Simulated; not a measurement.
Geometry relaxation of WS$_{2}$ (part 1 of 2)

The run: geometry relaxation of WS$_{2}$ (slab, 12 atoms in the cell). Method and program: DFT, LDA, plane waves, PAW, no spin polarisation.

The structure derives from a Materials Project entry.

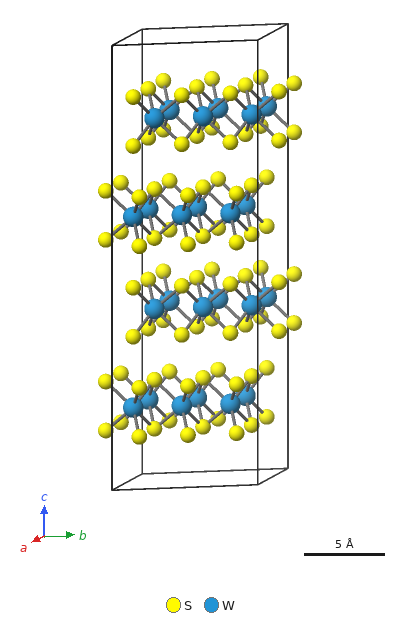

The structure as given in the input (ball-and-stick view of the 2 × 3 repeat of the cell, with the vacuum cut short, seen slightly off an axis; bonded neighbours outside the cell are drawn too).

**The input**
```yaml
crystal:
  lattice:
    - [3.1267849871, 0.0, 0.0]
    - [-1.5633924936, 2.707875231, 0.0]
    - [0.0, 0.0, 36.3680309271]
  atoms:
    - { symbol: S, position: [0.3333333333, 0.6666666667, 0.2062250776] }
    - { symbol: W, position: [0.6666666667, 0.3333333333, 0.2491746149] }
    - { symbol: S, position: [0.3333333333, 0.6666666667, 0.2921241521] }
    - { symbol: S, position: [0.6666666667, 0.3333333333, 0.373442001] }
    - { symbol: W, position: [0.3333333333, 0.6666666667, 0.4163915383] }
    - { symbol: S, position: [0.6666666667, 0.3333333333, 0.4593410755] }
    - { symbol: S, position: [0.3333333333, 0.6666666667, 0.5406589245] }
    - { symbol: W, position: [0.6666666667, 0.3333333333, 0.5836084617] }
    - { symbol: S, position: [0.3333333333, 0.6666666667, 0.626557999] }
    - { symbol: S, position: [0.6666666667, 0.3333333333, 0.7078758479] }
    - { symbol: W, position: [0.3333333333, 0.6666666667, 0.7508253851] }
    - { symbol: S, position: [0.6666666667, 0.3333333333, 0.7937749224] }
basis:
  ecutwfc: 420
kpoints:
  mp_grid: { grid: [4, 4, 1] }
hamiltonian:
  xc: lda
scf:
  occupations: { method: methfessel_paxton, width: 0.025 }
output:
  forces: true
  eigenvalues: true
relax:
  adjacent_minimum: "off"
  f_tol: 0.02
  max_steps: 60
efield:
  axis: 3
  dipole_correction: true
  ramp_width: 0.04
```

Run on 4 threads of Arm Neoverse N1, 60 GiB of memory available, shared host.

Launch command:
```bash
dft run input.yaml --threads 4 --pin off --max-ram 8192MiB --backend cpu --events-out ev --progress --plain --runs-dir out
```

**Output**
```
The last accepted step is kept in [file] (removed where the run ends without a failure and the disk answers)
Engine: dft, aarch64-unknown-linux-gnu
Pseudopotentials: kind: paw
Pseudopotential: S, paw, valence charge 6, recommended cutoff 420 eV (normal), S.paw
Pseudopotential: W, paw, valence charge 14, recommended cutoff 420 eV (normal), W.paw
Functional definition: SPW92
  exchange = slater_x
  correlation = pw_c
Crystal: 12 atoms, lattice volume = 307.926 Å³
Basis set: ecut = 420 eV, 5989 PW (Γ)
Bands: 64, of which v1, the nominal top of the filled ones, is band 52 counted from 1 (51 counted from 0)
Symmetry: 6 space group operations
k-points: 4 of 16 (time reversal used)
Non-local potential: S, projectors of the file, l = 0: 2, l = 1: 2, l = 2: 2
Non-local potential: W, projectors of the file, l = 0: 3, l = 1: 2, l = 2: 2, l = 3: 1
PAW form: soft (Blöchl's): semilocal exchange-correlation on the pseudo side does not see the compensation charge
PAW frozen core: S, regenerated for the run's functional, and the local potential with it (the file was generated under x = pbe(κ = 0.804, μ = 0.2195149727645171), c = pbe(β = 0.06672455060314922))
PAW frozen core: W, regenerated for the run's functional, and the local potential with it (the file was generated under x = pbe(κ = 0.804, μ = 0.2195149727645171), c = pbe(β = 0.06672455060314922))
PAW one-centre angular grid: S, 110 points (default); XC on 64 Gauss nodes
PAW one-centre angular grid: W, 590 points (default); XC on 64 Gauss nodes
Initial density: superposition of atomic densities (neutral atoms: chi_scale 0, normalization atom), corrected by the library's trained network
Initial wavefunctions: pseudopotential atomic-orbital guess
Functional: x = slater, c = lda
SCF iter   1: F=—  HF=-47486.969599 eV  |F-HF|=—  |Δ(HF+E_count)|=         —  Δρ=9.06e-3  dr2=4.87e-1  ethr=1.77e-3  p=0.000 e·Å  D=1.38e-13 V/Å  ΔV_dip=-0.00 eV  dr2_dipole=8.63e-7  V_vac-E_F(+/−)=4.73/4.73 eV  ⟨swp⟩=8.0  Hψ=1210  notcnv=0
efield: sawtooth ramp at fractional position 0.9800 (placed from the atoms, in the widest stretch of the axis that holds none; the zero of the levels goes with the place), width 0.0400; the density the first Hamiltonian is built on has a dipole p = 0.000 e·Å; the dipole correction subtracts the counter field D = 1.38e-13 V/Å, which shifts the + side's vacuum level by -0.00 eV against the − side's; the planar-averaged density in the ramp window peaks in size at 4.6e-5 e/Å³
preconditioner: auto → Resta (q_TF=auto, 2.277 Å⁻¹)  ε∞=5.5  [insulator: Δε(μ)=1.357 eV  Ē_g=8.471 eV  σ=0.025 eV  W_gap=1.00  n_scr=26 (ndim 8)  ℏωp=18.0 eV  f_vac=0.329  D(μ)=-0.00/eV (n_scr^D=0)  ε∞_Penn≈5.5  vacuum switching on, ρ_ref=5.2e-3 e/Å³]
SCF iter   2: F=—  HF=-47486.898574 eV  |F-HF|=—  |Δ(HF+E_count)|=   7.10e-2  S|Δr|=    0.00e0  Δρ=3.66e-3  dr2=3.76e-2  ethr=4.68e-4  p=0.000 e·Å  D=9.10e-5 V/Å  ΔV_dip=-0.00 eV  dr2_dipole=1.45e-6  V_vac-E_F(+/−)=4.69/4.70 eV  ⟨swp⟩=3.5  Hψ=454  notcnv=0  defer=13
SCF iter   3: F=—  HF=-47486.894816 eV  |F-HF|=—  |Δ(HF+E_count)|=   3.76e-3  S|Δr|=    0.00e0  Δρ=2.09e-3  dr2=6.50e-3  ethr=3.62e-5  p=-0.000 e·Å  D=-9.51e-6 V/Å  ΔV_dip=0.00 eV  dr2_dipole=1.32e-8  V_vac-E_F(+/−)=4.65/4.65 eV  ⟨swp⟩=2.5  Hψ=389  notcnv=0  defer=13
SCF iter   4: F=—  HF=-47486.894507 eV  |F-HF|=—  |Δ(HF+E_count)|=   3.09e-4  S|Δr|=    0.00e0  Δρ=3.17e-4  dr2=1.33e-3  ethr=6.25e-6  p=0.000 e·Å  D=7.18e-5 V/Å  ΔV_dip=-0.00 eV  dr2_dipole=1.02e-6  V_vac-E_F(+/−)=4.62/4.62 eV  ⟨swp⟩=2.0  Hψ=390  notcnv=0  defer=13
SCF iter   5: F=—  HF=-47486.894417 eV  |F-HF|=—  |Δ(HF+E_count)|=   9.00e-5  S|Δr|=    0.00e0  Δρ=1.18e-4  dr2=1.10e-4  ethr=1.27e-6  p=-0.000 e·Å  D=-1.62e-5 V/Å  ΔV_dip=0.00 eV  dr2_dipole=3.27e-8  V_vac-E_F(+/−)=4.59/4.59 eV  ⟨swp⟩=2.0  Hψ=346  notcnv=0  defer=13
SCF iter   6: F=—  HF=-47486.894424 eV  |F-HF|=—  |Δ(HF+E_count)|=   6.63e-6  S|Δr|=    0.00e0  Δρ=4.29e-5  dr2=1.40e-5  ethr=1.06e-7  p=0.000 e·Å  D=9.31e-6 V/Å  ΔV_dip=-0.00 eV  dr2_dipole=1.34e-8  V_vac-E_F(+/−)=4.59/4.59 eV  ⟨swp⟩=2.8  Hψ=454  notcnv=0  defer=13
SCF iter   7: F=-47486.894424 eV  HF=-47486.894425 eV  |F-HF|=8.80e-7  |Δ(HF+E_count)|=   1.26e-6  S|Δr|=    0.00e0  Δρ=1.67e-5  dr2=2.47e-6  ethr=9.62e-9  p=-0.000 e·Å  D=-3.52e-6 V/Å  ΔV_dip=0.00 eV  dr2_dipole=3.04e-9  V_vac-E_F(+/−)=4.58/4.58 eV  ⟨swp⟩=12.2  Hψ=1167  notcnv=0
SCF 1 converged in 7 iterations: F = -47486.894424 eV  dr2 = 2.47e-6
  greatest PAW one-centre occupation: 1.000 electrons in one spin orbital (limit 2), on the W atom at site 1 (counted from 0), in its partial waves of l = 0
relax step   1: F+E_penalty+E_count = -47486.89442416 eV  Δ(F+E_penalty+E_count) = +0.000e0 eV  max|allowed force component| = 1.206e-1 eV/Å  Δτ_max = 0.0000 Å  (7 SCF iters, dr2 threshold 1.00e-5 eV, accepted)
Initial density: handed on by an earlier stage of this run
Initial wavefunctions: those handed on with the density
iter 1 solved again at ethr=9.04e-7 eV; its pass at ethr=3.10e-3 eV (dr2=9.40e-4 eV) is discarded
SCF iter   1: F=—  HF=-47486.896027 eV  |F-HF|=—  |Δ(HF+E_count)|=         —  Δρ=5.15e-4  dr2=9.58e-4  ethr=9.04e-7  p=-0.000 e·Å  D=-3.52e-6 V/Å  ΔV_dip=0.00 eV  dr2_dipole=2.95e-9  V_vac-E_F(+/−)=4.57/4.57 eV  ⟨swp⟩=3.2  Hψ=886  notcnv=0  defer=13
efield: sawtooth ramp at fractional position 0.9800 (handed on by an earlier solve), width 0.0400; the density the first Hamiltonian is built on has a dipole p = -0.000 e·Å; the dipole correction subtracts the counter field D = -3.52e-6 V/Å, which shifts the + side's vacuum level by +0.00 eV against the − side's; the planar-averaged density in the ramp window peaks in size at 1.9e-6 e/Å³
preconditioner: auto → Resta (q_TF=auto, 2.277 Å⁻¹)  ε∞=5.4  [insulator: Δε(μ)=1.405 eV  Ē_g=8.577 eV  σ=0.025 eV  W_gap=1.00  n_scr=26 (ndim 8)  ℏωp=18.0 eV  f_vac=0.328  D(μ)=0.00/eV (n_scr^D=0)  ε∞_Penn≈5.4  vacuum switching on, ρ_ref=5.3e-3 e/Å³]
SCF iter   2: F=—  HF=-47486.895828 eV  |F-HF|=—  |Δ(HF+E_count)|=   1.99e-4  S|Δr|=    0.00e0  Δρ=2.36e-4  dr2=1.41e-4  ethr=9.04e-7  p=0.000 e·Å  D=1.93e-6 V/Å  ΔV_dip=-0.00 eV  dr2_dipole=5.23e-10  V_vac-E_F(+/−)=4.57/4.57 eV  ⟨swp⟩=2.0  Hψ=327  notcnv=0  defer=13
SCF iter   3: F=—  HF=-47486.895450 eV  |F-HF|=—  |Δ(HF+E_count)|=   3.78e-4  S|Δr|=    0.00e0  Δρ=1.18e-4  dr2=3.04e-5  ethr=1.36e-7  p=-0.000 e·Å  D=-6.91e-7 V/Å  ΔV_dip=0.00 eV  dr2_dipole=6.70e-11  V_vac-E_F(+/−)=4.57/4.57 eV  ⟨swp⟩=2.5  Hψ=405  notcnv=0  defer=13
SCF iter   4: F=—  HF=-47486.895441 eV  |F-HF|=—  |Δ(HF+E_count)|=   8.61e-6  S|Δr|=    0.00e0  Δρ=1.57e-5  dr2=2.87e-6  ethr=2.93e-8  p=0.000 e·Å  D=5.38e-7 V/Å  ΔV_dip=-0.00 eV  dr2_dipole=1.11e-10  V_vac-E_F(+/−)=4.57/4.57 eV  ⟨swp⟩=2.0  Hψ=366  notcnv=0  defer=13
SCF iter   5: F=-47486.895440 eV  HF=-47486.895441 eV  |F-HF|=6.10e-7  |Δ(HF+E_count)|=   2.12e-7  S|Δr|=    0.00e0  Δρ=8.32e-6  dr2=7.75e-7  ethr=8.73e-10  p=-0.000 e·Å  D=-6.07e-7 V/Å  ΔV_dip=0.00 eV  dr2_dipole=4.99e-11  V_vac-E_F(+/−)=4.57/4.57 eV  ⟨swp⟩=11.8  Hψ=1278  notcnv=0
SCF 2 converged in 5 iterations: F = -47486.895440 eV  dr2 = 7.75e-7
  greatest PAW one-centre occupation: 1.000 electrons in one spin orbital (limit 2), on the W atom at site 4 (counted from 0), in its partial waves of l = 0
relax step   2: F+E_penalty+E_count = -47486.89544032 eV  Δ(F+E_penalty+E_count) = -1.016e-3 eV  max|allowed force component| = 5.163e-2 eV/Å  Δτ_max = 0.0103 Å  (5 SCF iters, dr2 threshold 9.08e-7 eV, accepted)
SCF iter   1: F=—  HF=-47486.896356 eV  |F-HF|=—  |Δ(HF+E_count)|=         —  Δρ=6.65e-4  dr2=1.20e-3  ethr=1.42e-5  p=-0.000 e·Å  D=-6.07e-7 V/Å  ΔV_dip=0.00 eV  dr2_dipole=3.66e-11  V_vac-E_F(+/−)=4.57/4.57 eV  ⟨swp⟩=3.0  Hψ=544  notcnv=0  defer=13
efield: sawtooth ramp at fractional position 0.9800 (handed on by an earlier solve), width 0.0400; the density the first Hamiltonian is built on has a dipole p = -0.000 e·Å; the dipole correction subtracts the counter field D = -6.07e-7 V/Å, which shifts the + side's vacuum level by +0.00 eV against the − side's; the planar-averaged density in the ramp window peaks in size at 1.5e-6 e/Å³
preconditioner: auto → Resta (q_TF=auto, 2.277 Å⁻¹)  ε∞=5.4  [insulator: Δε(μ)=1.399 eV  Ē_g=8.574 eV  σ=0.025 eV  W_gap=1.00  n_scr=26 (ndim 8)  ℏωp=18.0 eV  f_vac=0.328  D(μ)=0.00/eV (n_scr^D=0)  ε∞_Penn≈5.4  vacuum switching on, ρ_ref=5.3e-3 e/Å³]
SCF iter   2: F=—  HF=-47486.896163 eV  |F-HF|=—  |Δ(HF+E_count)|=   1.93e-4  S|Δr|=    0.00e0  Δρ=3.10e-4  dr2=2.49e-4  ethr=1.15e-6  p=-0.000 e·Å  D=-5.64e-9 V/Å  ΔV_dip=0.00 eV  dr2_dipole=3.91e-12  V_vac-E_F(+/−)=4.56/4.56 eV  ⟨swp⟩=2.0  Hψ=377  notcnv=0  defer=13
SCF iter   3: F=—  HF=-47486.896118 eV  |F-HF|=—  |Δ(HF+E_count)|=   4.42e-5  S|Δr|=    0.00e0  Δρ=1.73e-4  dr2=5.86e-5  ethr=2.40e-7  p=-0.000 e·Å  D=-2.50e-7 V/Å  ΔV_dip=0.00 eV  dr2_dipole=9.94e-14  V_vac-E_F(+/−)=4.57/4.57 eV  ⟨swp⟩=2.0  Hψ=360  notcnv=0  defer=13
SCF iter   4: F=—  HF=-47486.895732 eV  |F-HF|=—  |Δ(HF+E_count)|=   3.86e-4  S|Δr|=    0.00e0  Δρ=1.53e-5  dr2=1.72e-6  ethr=5.64e-8  p=-0.000 e·Å  D=-3.40e-7 V/Å  ΔV_dip=0.00 eV  dr2_dipole=2.87e-12  V_vac-E_F(+/−)=4.57/4.57 eV  ⟨swp⟩=2.5  Hψ=415  notcnv=0  defer=13
SCF iter   5: F=—  HF=-47486.895732 eV  |F-HF|=—  |Δ(HF+E_count)|=   7.37e-8  S|Δr|=    0.00e0  Δρ=1.10e-5  dr2=1.12e-6  ethr=1.66e-9  p=0.000 e·Å  D=3.41e-8 V/Å  ΔV_dip=-0.00 eV  dr2_dipole=4.55e-12  V_vac-E_F(+/−)=4.57/4.57 eV  ⟨swp⟩=3.0  Hψ=500  notcnv=0  defer=13
SCF iter   6: F=-47486.895732 eV  HF=-47486.895732 eV  |F-HF|=2.82e-8  |Δ(HF+E_count)|=   1.73e-7  S|Δr|=    0.00e0  Δρ=2.60e-6  dr2=4.04e-8  ethr=9.62e-11  p=-0.000 e·Å  D=-1.46e-7 V/Å  ΔV_dip=0.00 eV  dr2_dipole=9.43e-13  V_vac-E_F(+/−)=4.57/4.57 eV  ⟨swp⟩=11.0  Hψ=1364  notcnv=0
SCF 3 converged in 6 iterations: F = -47486.895732 eV  dr2 = 4.04e-8
relax step   3: F+E_penalty+E_count = -47486.89573185 eV  Δ(F+E_penalty+E_count) = -2.915e-4 eV  max|allowed force component| = 4.545e-3 eV/Å  Δτ_max = 0.0113 Å  (6 SCF iters, accepted)
```

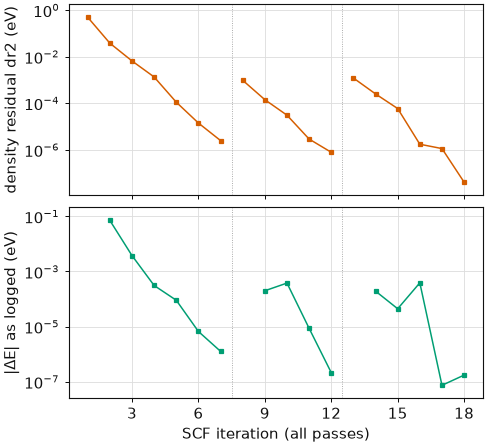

Convergence of the self-consistent field: density residual dr2 and size of the energy change against the SCF iteration. The dotted lines part the SCF passes of the relaxation: geometry steps, rejected trials and re-solves on a re-selected basis. The passes take 7, 5 and 6 iterations.

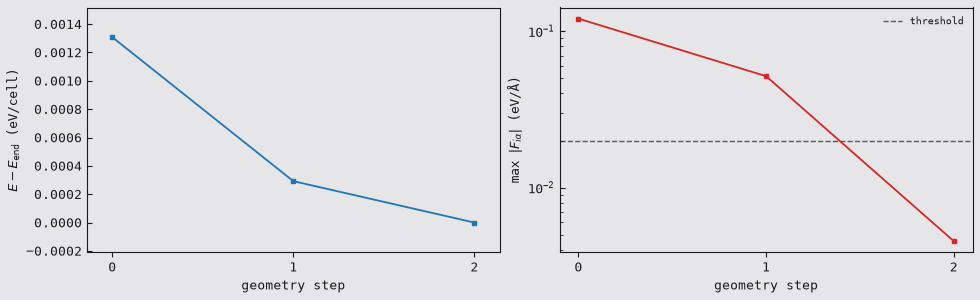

Progress of the relaxation, step by step (the first geometry is step 0 here and step 1 in the log). The largest moves, 0.010 Å, are those of S1 and S12. Largest moves by element: S 0.010 Å, W 0.006 Å. The cell doesn't change. After 2 geometry steps the energy has fallen by 1.3 meV per cell of the calculation. The largest force component goes from 0.12 to 0.0045 eV/Å. (Atoms are counted from 1 in the order of the input.)

The run behind this (12 atoms in its input) took 12 s on 4 threads of Arm Neoverse N1. The machine was shared, so the time is rough. The program was a development build.
